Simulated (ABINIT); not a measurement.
# Bands of BaS along high-symmetry lines

BaS, cubic, space group Fm3̄m (No. 225), with a = 6.387 Å. The plot shows bands taken from a PBE calculation by ABINIT (a plane-wave cutoff of 544 eV). Dots are the computed points. Zero is the top of the valence band.

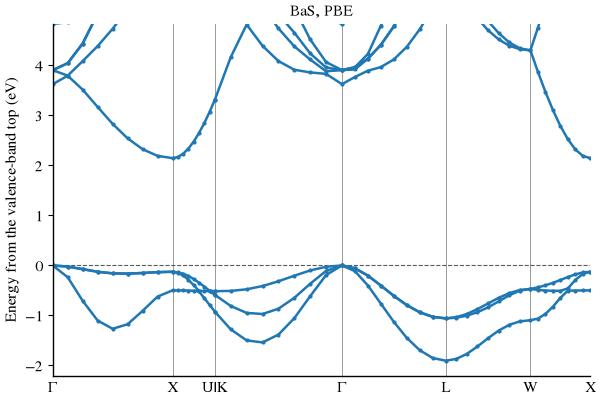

Along this path the valence-band top lies at Γ and the conduction-band bottom at X. The gap between them is 2.15 eV and indirect; the smallest vertical gap is 2.27 eV, at X. The uppermost set of filled bands, three in number, spans 1.9 eV on these lines. PBE as a rule gives too small a gap, so the measured one is probably larger. Spin–orbit coupling isn't included.

Measured cost of this study's runs, whether or not they are used above (ABINIT, PBE, BaS, 2 atoms, cutoff 20 Ha), all on 8 MPI ranks of AMD EPYC 9R45 (Zen 5), shared host:

| run | k-mesh | wall time |
| --- | --- | --- |
| SCF | 6×6×6 | 2.6 s |
| bands | – | 3.3 s |

Each time is that of one step. Some steps read the files of earlier runs, which need not all be listed here.
